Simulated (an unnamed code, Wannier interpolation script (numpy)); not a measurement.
# Strain and the Hall conductivities of HfPd

How sensitive is the Hall response of HfPd to the lattice?

Main program and level: unnamed code; PBE, plane waves, spinors with spin–orbit coupling; Wannier interpolation.

## 1. The starting structure

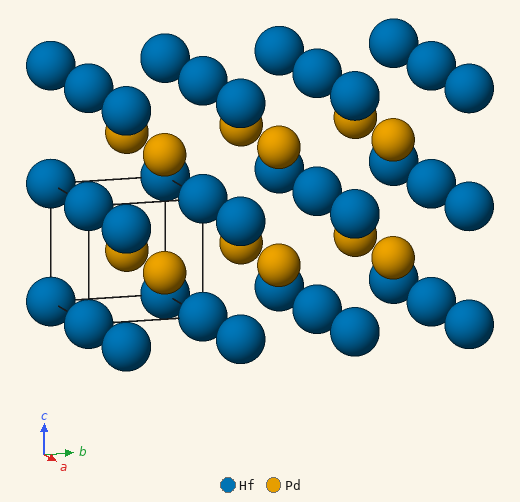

The starting structure, seen slightly off an axis (hafnium blue, palladium orange). 2×3×2 cells are drawn. Some periodic images of atoms are drawn too.

The cell is taken from the Materials Project. The cell comes from a database of computed structures and need not be a phase that has been made.

## 2. Self-consistent run, the unnamed code

Without spin–orbit coupling the spin Hall conductivity of a non-magnetic crystal vanishes, so the run uses two-component states. It also sets the energy scale for the windows of the Wannier step. A path through the zone is solved too, as a test for the model.

File input.yaml:

```yaml
crystal:
  lattice:
    - [3.30558441, 0.0, 0.0]
    - [0.0, 3.30558441, 0.0]
    - [0.0, 0.0, 3.30558441]
  atoms:
    - { symbol: Hf, position: [0.0, 0.0, 0.0] }
    - { symbol: Pd, position: [0.5, 0.5, 0.5] }
kpoints:
  mp_grid: { grid: [6, 6, 6] }
  band_path:
    path:
      - [0.0, 0.0, 0.0]
      - [0.0, 0.5, 0.0]
      - [0.5, 0.5, 0.0]
      - [0.0, 0.0, 0.0]
      - [0.5, 0.5, 0.5]
      - [0.0, 0.5, 0.0]
    npoints: 15
scf:
  occupations: { method: fermi_dirac, width: 0.05 }
  n_extra_bands: 24
  max_iter: 120
hamiltonian:
  xc: pbe
magnetization:
  noncollinear: true
  spin_orbit: true
output:
  write_bands: true
  eigenvalues: true
checkpoint:
  write: ck
```

Started as:

```sh
$ dft run input.yaml --threads 4 --pin off --max-ram 9216MiB --backend cpu --events-out ev --progress --plain --runs-dir out
```

Numbers of over 12 decimals in the logs are rounded to 6 here.

The program printed:

```text
scf.n_extra_bands = 24 over 44 filled bands (N_el = 44.0): the run solves 68 bands
Engine: dft, x86_64-unknown-linux-gnu
Pseudopotentials: kind: paw_fr
Pseudopotential: Hf, paw_fr, valence charge 26, recommended cutoff 420 eV (normal), Hf.paw#standard-fr
Pseudopotential: Pd, paw_fr, valence charge 18, recommended cutoff 420 eV (normal), Pd.paw#standard-fr
Functional definition: PBE
[...]
k-point 0: bands = [... 40 lower, 18.0219, 18.0219, 21.9001, 21.9001, 21.9001, 21.9001, 25.5112, 25.5112, ... 20 higher]
  k-point 1: bands = [... 40 lower, 18.0354, 18.0354, 21.5301, 21.5301, 21.9604, 21.9604, 24.0624, 24.0624, ... 20 higher]
  k-point 2: bands = [... 40 lower, 18.1544, 18.1544, 20.7062, 20.7062, 21.2102, 21.2102, 22.6237, 22.6237, ... 20 higher]
  k-point 19: bands = [... 40 lower, 18.9551, 18.9551, 19.0208, 19.0208, 19.0208, 19.0208, 25.9812, 25.9812, ... 20 higher]
[key lines of the parts left out:]
SCF converged after 10 iterations
Magnetization: |M| = 0.0000 μB,  M = (+0.0000, +0.0000, +0.0000) μB
Free energy (F): -22716.075799 eV
Fermi energy:    21.162381 eV
```

Elapsed: 12 s, on 4 threads of Intel Xeon Platinum 8375C at 2.90GHz (Ice Lake), shared host; peak memory 0.63 GiB; 38 s of CPU time.

Numbers from this step:

```yaml
fermi_energy: 21.16 eV
```

The run, held to time reversal, converged; its Fermi energy lies at 21.16 eV on this program's zero.

## 3. Overlaps and projections

Hall sums need up to millions of k-points, far too many to solve directly. Wannier functions carry the Hamiltonian from a coarse mesh to any point. States in the frozen window are kept exactly on the mesh, and the wide outer window gives the s and p orbitals states to project on.

Trial orbitals: Hf 6s, Hf 6p, Hf 5d, Pd 5s, Pd 5p and Pd 4d (36 spinor functions). The windows are counted from the Fermi energy of the run before: outer to 36.1 eV above it, frozen to 3.0 eV.

input.yaml, the sections that differ from step 2:

```yaml
kpoints:
  mp_grid: { grid: [6, 6, 6] }
checkpoint:
  read: ck
output:
  wannier:
    kmesh: [4, 4, 4]
    projections:
      - { species: Hf, l: s, shell: 6 }
      - { species: Hf, l: p, shell: 6 }
      - { species: Hf, l: d, shell: 5 }
      - { species: Pd, l: s, shell: 5 }
      - { species: Pd, l: p, shell: 5 }
      - { species: Pd, l: d, shell: 4 }
    seedname: w
    disentanglement: { window: [12.97, 57.3], frozen_window: [12.97, 24.16] }
# crystal, scf, hamiltonian, magnetization: as in step 2
```

The program printed:

```text
Hf: the file doesn't list 6p, so it is added from the neutral free atom; the dataset's partial waves leave at most 7.4e-4 of an orbital's norm unspanned inside its sphere
Pd: the file doesn't list 5s, so it is added from the neutral free atom; the dataset's partial waves leave at most 7.1e-5 of an orbital's norm unspanned inside its sphere
[...]
k-point 0: bands = [... 40 lower, 18.0219, 18.0219, 21.9001, 21.9001, 21.9001, 21.9001, 25.5112, 25.5112, ... 20 higher]
  k-point 1: bands = [... 40 lower, 18.0355, 18.0355, 21.5301, 21.5301, 21.9604, 21.9604, 24.0624, 24.0624, ... 20 higher]
  k-point 2: bands = [... 40 lower, 18.1544, 18.1544, 20.7062, 20.7062, 21.2103, 21.2103, 22.6236, 22.6236, ... 20 higher]
  k-point 19: bands = [... 40 lower, 18.9551, 18.9551, 19.0208, 19.0208, 19.0208, 19.0208, 25.9812, 25.9812, ... 20 higher]
[key lines of the parts left out:]
SCF converged after 2 iterations
Magnetization: |M| = 0.0000 μB,  M = (+0.0000, +0.0000, +0.0000) μB
Free energy (F): -22716.075799 eV
Fermi energy:    21.162393 eV
```

Wall time 15 s (4 threads); peak memory 0.83 GiB; 45 s of CPU time.

The run warns that some states missed the solver's threshold; the test on the path below shows whether that reached the model.

The run wrote the overlaps, projections and energies for the next step.

## 4. Interpolation on dense meshes

The spin Berry curvature peaks sharply where spin–orbit coupling splits states near the Fermi energy, so the sum is repeated on finer meshes, and a temperature smooths the occupation step.

A script picks the subspace from the projections, lowers the spread by a short descent, and takes spin and orbital operators from the orthonormalised projections. Pairs of states closer than 0.02 eV are damped in the spin and orbital sums (the key broadening serves the optics alone). Meshes are rounded to multiples of the Wannier mesh, and the results are averaged over the point group, which imposes its zeros and equalities. The tops of the windows are set anew from the energies on the Wannier mesh. 

File berry.in:

```
seed = w
model = projections
fermi_energy = 21.16238
temperature = 300
threads = 4
electrons = 14
meshes = 24 24 24  52 52 52  76 76 76
reduce_mesh = true
outer_window = 12.97 55.74
frozen_window = 12.97 24.16
subspace_iterations = 15
spread_steps = 150
start = atomic
broadening = 0.05
bands_file = bands.tsv
path = 0 0 0  0 0.5 0  0.5 0.5 0  0 0 0  0.5 0.5 0.5  0 0.5 0
check_window = 1.5
```

Started as:

```sh
$ python berry.py berry.in
```

The program printed:

```text
Wannier interpolation of Berry-phase quantities

 bands 102, functions 36, k-points 64 (4 4 4), neighbours 6
 states in the outer window: 60 to 70; frozen: 16 to 22
 subspace: Omega_I = 33.4496 A^2 after 15 iterations; least singular value of the projections 4.17e-02; spread descent 41 steps; share on the trial orbitals 0.9886
 total spread 54.1318 A^2
   n      centre (A)                     spread (A^2)
   1    0.0000    0.0000    0.0000     1.7956
   2    0.0000    0.0000    0.0000     1.7956
   3    0.0000    0.0000    0.0000     2.4353
   4    0.0000    0.0000    0.0000     2.4353
   5    0.0000    0.0000    0.0000     2.4353
   6    0.0000    0.0000    0.0000     2.4353
[...]
sums are averaged over 96 operations of the point group (48 with time reversal)
 Fermi level of the model for 14 electrons at 300 K: 21.1826 eV (+20 meV from the typed one)

 bands on the path within 1.5 eV of the Fermi level: miss against the run's own, r.m.s. 29.3 meV, largest 116 meV (776 levels)
 model ready after 14 s

 anomalous Hall conductivity at the Fermi level (S/cm)
   mesh            T = 0: yz          zx          xy    |  T: yz          zx          xy       seconds   points summed
   24   24   24          0.0         0.0         0.0  |         0.0         0.0         0.0      15.4     13824
   52   52   52          0.0         0.0         0.0  |         0.0         0.0         0.0       6.7      5376
   76   76   76          0.0         0.0         0.0  |         0.0         0.0         0.0      15.4     14080
 mesh 24 24 24: spin Hall z:xy x:yz y:zx     347.1     347.1     347.1; orbital    3392.3    3392.3    3392.3; Nernst   0.000   0.000   0.000
 mesh 52 52 52: spin Hall z:xy x:yz y:zx     335.3     335.3     335.3; orbital    3395.3    3395.3    3395.3; Nernst   0.000   0.000   0.000
 mesh 76 76 76: spin Hall z:xy x:yz y:zx     339.7     339.7     339.7; orbital    3385.8    3385.8    3385.8; Nernst   0.000   0.000   0.000
 largest part removed by the averaging on the shifted mesh 24 24 24 (noise of model and mesh): ahc 0, shc 27, ohc 60

 at the Fermi level, T = 300 K: states below 14.001, density of states 1.766 /eV a cell
[...]
plasma energies xx yy zz (eV):    6.134    6.134    6.134
[...]
spin Hall conductivity ((hbar/e) S/cm); rows current, columns field
   x         0.0        0.0        0.0
             0.0        0.0      339.7
             0.0     -339.7        0.0
   y         0.0        0.0     -339.7
             0.0        0.0        0.0
           339.7        0.0        0.0
   z         0.0      339.7        0.0
          -339.7        0.0        0.0
             0.0        0.0        0.0
 orbital (atom-centred) Hall conductivity ((hbar/e) S/cm); rows current, columns field
   x         0.0        0.0        0.0
             0.0        0.0     3385.8
             0.0    -3385.8        0.0
   y         0.0        0.0    -3385.8
             0.0        0.0        0.0
          3385.8        0.0        0.0
   z         0.0     3385.8        0.0
         -3385.8        0.0        0.0
             0.0        0.0        0.0
[...]
done after 52 s
```

Elapsed: 52 s, on 4 threads; peak memory 0.35 GiB; 2.8 min of CPU time.

Counting electrons on the dense mesh moves the Fermi energy by +20 meV from the typed one; the mesh and smearing of the self-consistent run and the miss of the model all enter. All sums of the script use the moved value.

The model follows the run's bands within 1.5 eV of the Fermi energy to 29 meV r.m.s. and 116 meV at worst, inside the 50 and 400 meV that were set as limits.

On the meshes from coarse to fine the spin Hall component z:xy at 300 K reads 347, 335 and 340 (hbar/e) S/cm. The last step changes it by about 1 %, so at the Fermi energy the sum has settled for this model.

T = 300 K, mesh [76, 76, 76]. Spin Hall conductivity, z:xy = x:yz = y:zx against shift of the Fermi energy, zero at the neutral filling:

```tsv
shift of the Fermi energy (eV)	spin Hall conductivity, z:xy = x:yz = y:zx ((hbar/e) S/cm)
-1.50	990
-1.25	488
-1.00	280
-0.75	287
-0.50	379
-0.25	403
0.00	340
0.25	168
0.50	-123
0.75	-572
1.00	-520
1.25	-525
1.50	-808
```

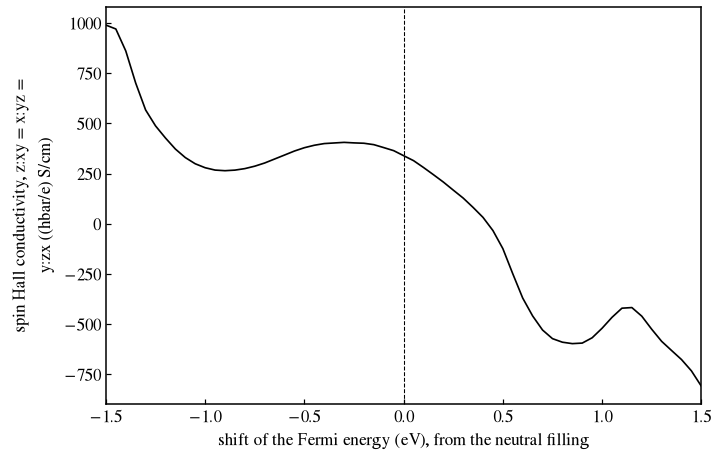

Spin Hall conductivity, z:xy = x:yz = y:zx, plotted against shift of the Fermi energy.

## 5. SCF on spinors, the unnamed code

The cell is changed (axial strain -0.040, counted from the unstrained cell), and the chain is run anew.

The cell differs from the one that the last finished run ended in (a 3.306 → 3.374 Å, b 3.306 → 3.374 Å, c 3.306 → 3.173 Å).

input.yaml, the sections that differ from step 3:

```yaml
crystal:
  lattice:
    - [3.37374796, 0.0, 0.0]
    - [0.0, 3.37374796, 0.0]
    - [0.0, 0.0, 3.17336103]
  atoms:
    - { symbol: Hf, position: [0.0, 0.0, 0.0] }
    - { symbol: Pd, position: [0.5, 0.5, 0.5] }
kpoints:
  mp_grid: { grid: [6, 6, 7] }
  band_path:
    path:
      - [0.0, 0.0, 0.0]
      - [0.0, 0.5, 0.0]
      - [0.5, 0.5, 0.0]
      - [0.0, 0.0, 0.0]
      - [0.0, 0.0, 0.5]
      - [0.0, 0.5, 0.5]
    npoints: 15
output:
  write_bands: true
  eigenvalues: true
checkpoint:
  write: ck
# scf, hamiltonian, magnetization: as in step 3
```

Started as:

```sh
$ dft run input.yaml --threads 4 --pin off --max-ram 9216MiB --backend cpu --events-out ev --progress --plain --runs-dir out
```

The program printed:

```text
[...]
Crystal: 2 atoms, lattice volume = 36.120 Å³
Basis set: ecut = 420 eV, 715 PW (Γ)
Bands: 68, of which v1, the nominal top of the filled ones, is band 44 counted from 1 (43 counted from 0)
Symmetry: 16 space group operations + 16 with time reversal
[...]
k-points: 40 of 252
Projection manifold: j_resolved (fully-relativistic pseudo-atomic orbitals)
[...]
k-point 0: bands = [... 40 lower, 18.1071, 18.1071, 21.5943, 21.5943, 22.1307, 22.1307, 25.4339, 25.4339, ... 20 higher]
  k-point 1: bands = [... 40 lower, 18.0463, 18.0463, 21.8131, 21.8131, 21.8556, 21.8556, 24.1547, 24.1547, ... 20 higher]
  k-point 2: bands = [... 40 lower, 18.0225, 18.0225, 21.1681, 21.1681, 21.8818, 21.8818, 22.6612, 22.6612, ... 20 higher]
  k-point 39: bands = [... 40 lower, 18.9765, 18.9765, 18.9939, 18.9939, 19.5080, 19.5080, 26.1739, 26.1739, ... 20 higher]
[key lines of the parts left out:]
SCF converged after 10 iterations
Magnetization: |M| = 0.0000 μB,  M = (+0.0000, +0.0000, +0.0000) μB
Free energy (F): -22716.085805 eV
Fermi energy:    21.104208 eV
```

Run time: 11 s. Hardware: 4 threads; peak memory 0.66 GiB.

This step gave:

```
Fermi energy : 21.10 eV
```

The run, held to time reversal, converged; its Fermi energy lies at 21.10 eV on this program's zero.

## 6. Overlaps and projections

The Wannier step is made anew for this run.

Trial orbitals: Hf 6s, Hf 6p, Hf 5d, Pd 5s, Pd 5p and Pd 4d (36 spinor functions). The windows are counted from the Fermi energy of the run before: outer to 36.1 eV above it, frozen to 3.0 eV.

input.yaml, the sections that differ from step 5:

```yaml
kpoints:
  mp_grid: { grid: [6, 6, 7] }
checkpoint:
  read: ck
output:
  wannier:
    kmesh: [4, 4, 4]
    projections:
      - { species: Hf, l: s, shell: 6 }
      - { species: Hf, l: p, shell: 6 }
      - { species: Hf, l: d, shell: 5 }
      - { species: Pd, l: s, shell: 5 }
      - { species: Pd, l: p, shell: 5 }
      - { species: Pd, l: d, shell: 4 }
    seedname: w
    disentanglement: { window: [12.97, 57.25], frozen_window: [12.97, 24.1] }
# crystal, scf, hamiltonian, magnetization: as in step 5
```

The program printed:

```text
[...]
Crystal: 2 atoms, lattice volume = 36.120 Å³
Basis set: ecut = 420 eV, 715 PW (Γ)
Bands: 68, of which v1, the nominal top of the filled ones, is band 44 counted from 1 (43 counted from 0)
Symmetry: 16 space group operations + 16 with time reversal
[...]
k-points: 40 of 252
Projection manifold: j_resolved (fully-relativistic pseudo-atomic orbitals)
[...]
k-point 0: bands = [... 40 lower, 18.1071, 18.1071, 21.5943, 21.5943, 22.1307, 22.1307, 25.4339, 25.4339, ... 20 higher]
  k-point 1: bands = [... 40 lower, 18.0464, 18.0464, 21.8131, 21.8131, 21.8556, 21.8556, 24.1547, 24.1547, ... 20 higher]
  k-point 2: bands = [... 40 lower, 18.0226, 18.0226, 21.1681, 21.1681, 21.8819, 21.8819, 22.6612, 22.6612, ... 20 higher]
  k-point 39: bands = [... 40 lower, 18.9765, 18.9765, 18.9939, 18.9939, 19.5080, 19.5080, 26.1738, 26.1738, ... 20 higher]
[key lines of the parts left out:]
SCF converged after 2 iterations
Magnetization: |M| = 0.0000 μB,  M = (+0.0000, +0.0000, +0.0000) μB
Free energy (F): -22716.085805 eV
Fermi energy:    21.104218 eV
```

It took 24 s on 4 threads; peak memory 0.85 GiB.

The run warns that some states missed the solver's threshold; the test on the path below shows whether that reached the model.

The run wrote the overlaps, projections and energies for the next step.

## 7. Sums over the zone

The script again builds its own model from the overlaps and sums it.

File berry.in:

```
seed = w
model = projections
fermi_energy = 21.10421
temperature = 300
threads = 4
electrons = 14
meshes = 20 20 20  44 44 44  64 64 64
reduce_mesh = true
outer_window = 12.97 56.45
frozen_window = 12.97 24.10
subspace_iterations = 15
spread_steps = 150
start = atomic
broadening = 0.2
bands_file = bands.tsv
path = 0 0 0  0 0.5 0  0.5 0.5 0  0 0 0  0 0 0.5  0 0.5 0.5
check_window = 1.5
```

Started as:

```sh
$ python berry.py berry.in
```

The program printed:

```text
Wannier interpolation of Berry-phase quantities

 bands 102, functions 36, k-points 64 (4 4 4), neighbours 6
 states in the outer window: 62 to 70; frozen: 16 to 22
 subspace: Omega_I = 33.2030 A^2 after 15 iterations; least singular value of the projections 4.13e-02; spread descent 150 steps; share on the trial orbitals 0.9884
 total spread 40.5262 A^2
   n      centre (A)                     spread (A^2)
   1    0.0000    0.9182    0.0000     1.2969
   2    0.0000   -0.9181    0.0000     1.2970
   3    0.0000    0.0001    0.8761     1.4186
   4    0.0000   -0.0001   -0.8760     1.4188
   5    0.9183    0.0000    0.0000     1.2970
   6   -0.9184    0.0001    0.0000     1.2969
[...]
sums are averaged over 32 operations of the point group (16 with time reversal)
 Fermi level of the model for 14 electrons at 300 K: 21.1239 eV (+20 meV from the typed one)

 bands on the path within 1.5 eV of the Fermi level: miss against the run's own, r.m.s. 42.1 meV, largest 275 meV (864 levels)
 model ready after 22 s

 anomalous Hall conductivity at the Fermi level (S/cm)
   mesh            T = 0: yz          zx          xy    |  T: yz          zx          xy       seconds   points summed
   20   20   20          0.0         0.0         0.0  |         0.0         0.0         0.0       7.8      8000
   44   44   44          0.0         0.0         0.0  |         0.0         0.0         0.0       8.9      8064
   64   64   64          0.0         0.0         0.0  |         0.0         0.0         0.0      18.8     25920
 mesh 20 20 20: spin Hall z:xy x:yz y:zx     376.8     280.1     307.1; orbital    3654.3    2758.1    2914.2; Nernst   0.000   0.000   0.000
 mesh 44 44 44: spin Hall z:xy x:yz y:zx     376.9     301.8     330.0; orbital    3672.9    2782.4    2965.0; Nernst   0.000   0.000   0.000
 mesh 64 64 64: spin Hall z:xy x:yz y:zx     384.5     292.0     325.3; orbital    3657.9    2790.9    2978.4; Nernst   0.000   0.000   0.000
 largest part removed by the averaging on the shifted mesh 20 20 20 (noise of model and mesh): ahc 5, shc 9, ohc 22

 at the Fermi level, T = 300 K: states below 14.001, density of states 1.850 /eV a cell
[...]
plasma energies xx yy zz (eV):    6.098    6.098    6.552
[...]
spin Hall conductivity ((hbar/e) S/cm); rows current, columns field
   x         0.0        0.0        0.0
             0.0        0.0      292.0
             0.0     -325.3        0.0
   y         0.0        0.0     -292.0
             0.0        0.0        0.0
           325.3        0.0        0.0
   z         0.0      384.5        0.0
          -384.5        0.0        0.0
             0.0        0.0        0.0
 orbital (atom-centred) Hall conductivity ((hbar/e) S/cm); rows current, columns field
   x         0.0        0.0        0.0
             0.0        0.0     2790.9
             0.0    -2978.4        0.0
   y         0.0        0.0    -2790.9
             0.0        0.0        0.0
          2978.4        0.0        0.0
   z         0.0     3657.9        0.0
         -3657.9        0.0        0.0
             0.0        0.0        0.0
[...]
done after 57 s
```

It took 58 s on 4 threads; peak memory 0.37 GiB.

The model follows the run's bands within 1.5 eV of the Fermi energy to 42 meV r.m.s. and 275 meV at worst, inside the 50 and 400 meV that were set as limits.

On the meshes from coarse to fine the spin Hall component z:xy at 300 K reads 377, 377 and 384 (hbar/e) S/cm. The last step changes it by about 2 %, so at the Fermi energy the sum has settled for this model.

(Part 1 of 2 ends here.)

[Logs and program files are shortened in this print: banners, set-up blocks, solver, clock and traceback lines can be left out without a mark of their own.]

[Logs are printed without paths, hosts, clocks, repeated set-up lines and the standing remarks that a program may print on its own settings, such as how far it seeks lower states.]

[Hosts, paths, dates, database ids (printed as entryN), source tags and the programs' standing remarks are cut or masked in the printed files.]

[Where a cell is said to come from a database of computed structures, the database is the Materials Project.]

[Lattice constants of own cells that a recipe calls measured were typed without a cited source.]
